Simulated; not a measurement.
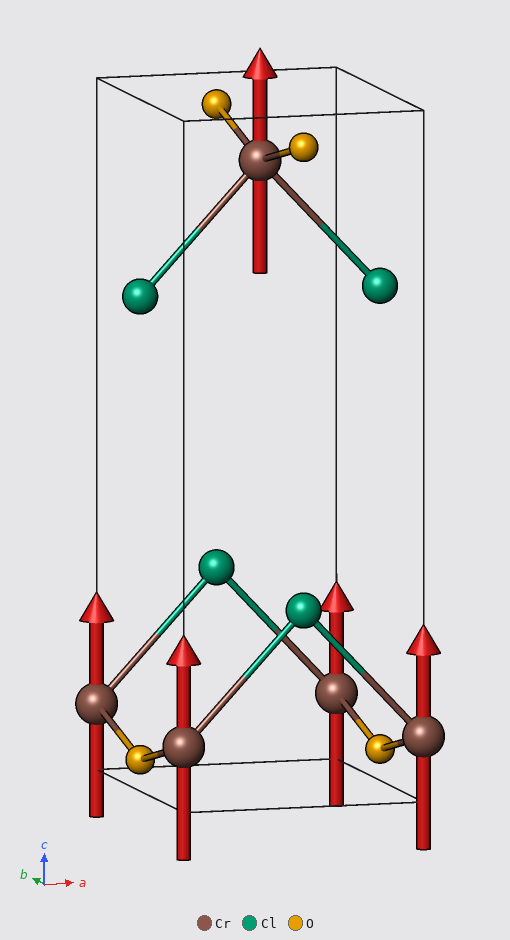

Ball-and-stick drawing of the structure, looking slightly off an axis. The lines enclose the simulation cell; boundary atoms appear with their images. Arrows are the site magnetic moments above 0.25 μB (those induced on non-metal atoms are left out); longer means larger, in their computed directions (spin part only); red points roughly along the largest moment (counted as +), blue roughly against it and purple across it.

This is the state reached for CrClO. Calculation details: DFT PBE, spin-orbit coupling, plane waves, PAW; 420 eV cutoff, a 10×8×4 mesh of k-points, Gaussian smearing of 0.05 eV, spinor wavefunctions.

Q: What order do the moments form, and how large are they?

A: Ferromagnetic (within this cell). Site moments: 2 Cr +2.6 μB. The net spin moment of the whole cell is 6.0 μB, including what lies between the atoms and on sites without an arrow.

The structure was taken from a structure listed in the Materials Project. It was relaxed at fixed volume with DFT PBE, spin-orbit coupling, plane waves, PAW.

Cost: the PBE fixed-volume relaxation with spin-orbit coupling behind this (6 atoms in its input) needed 3.8 min of wall time on 4 threads of Arm Neoverse V1, with a peak memory of 1.6 GiB. The host was shared, and the program was a development build.
